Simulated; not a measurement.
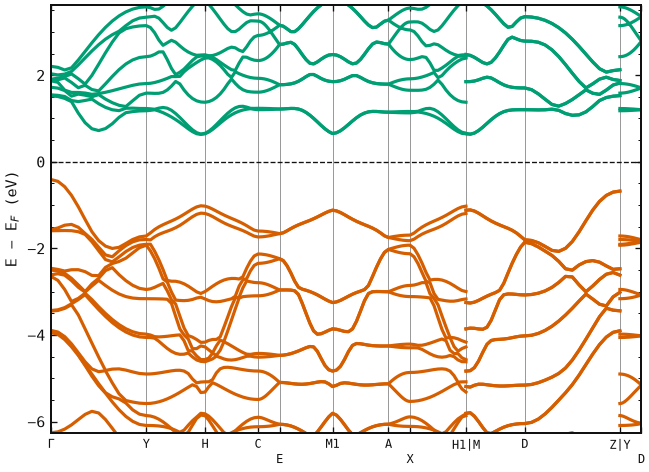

Band structure. Energies are counted from the Fermi level.

Structure: MoS₂, space group P2_1/m (No. 11), close to Cmcm, 6 atoms in the cell; a = 3.17 Å, b = 3.11 Å, c = 12.32 Å, α = 90.00°, β = 90.00°, γ = 118.27°.

Method: PBEsol, built-in PAW, no spin polarisation, no spin-orbit coupling, 8×8×2 k mesh, 420 eV cutoff, Fermi-Dirac smearing of 0.05 eV.

Question: Read off the fundamental gap and say whether it is direct.

Answer: The bands leave a gap. The gap along this path is 1.04 eV and indirect, from the valence-band top at Γ to the conduction-band bottom between Y and H; the smallest direct gap is 1.65 eV, between Y and H. Points of the k mesh off the path narrow it to 0.93 eV. At H the lowest conduction band lies only 0.01 eV higher.

Question: How much do the top valence band and the lowest conduction band disperse along the path?

Answer: The top valence band spans 1.7 eV and the lowest conduction band 0.9 eV.

Question: How many bands meet at the valence-band top?

Answer: The top valence level at Γ is a single band, not degenerate (spin aside).

Question: What are the direct gaps at D, H and E?

Answer: The direct gaps are 3.00 eV at D, 1.67 eV at H and 2.88 eV at E.

Spin-orbit coupling is left out, which matters for Mo. The PAW data sets were made with another functional. The cell is under a strain of +4 % (shear). LDA, GGA and most meta-GGA functionals understate gaps. In reduced coordinates of the cell that was run, Y is (0.5, 0, 0), H is (0.666, −0.345, 0), C is (0.5, −0.5, 0), E is (0.5, −0.5, 0.5), M1 is (0.334, −0.655, 0.5), A is (0, −0.5, 0.5), X is (0, −0.5, 0), H1 is (0.334, −0.655, 0), M is (0.666, −0.345, 0.5), D is (0.5, 0, 0.5) and Z is (0, 0, 0.5).

The PBEsol band structure behind this (6 atoms in its input) took 29 s of wall time on 2 threads of Intel Xeon at 2.5 GHz (Skylake/Cascade Lake), with a peak memory of 0.6 GiB. Command: `dft run input.yaml --threads 2 --pin off --max-ram 5632MiB --backend cpu --events-out ev --progress --plain --runs-dir out`. The host was shared, and the program was a development build.
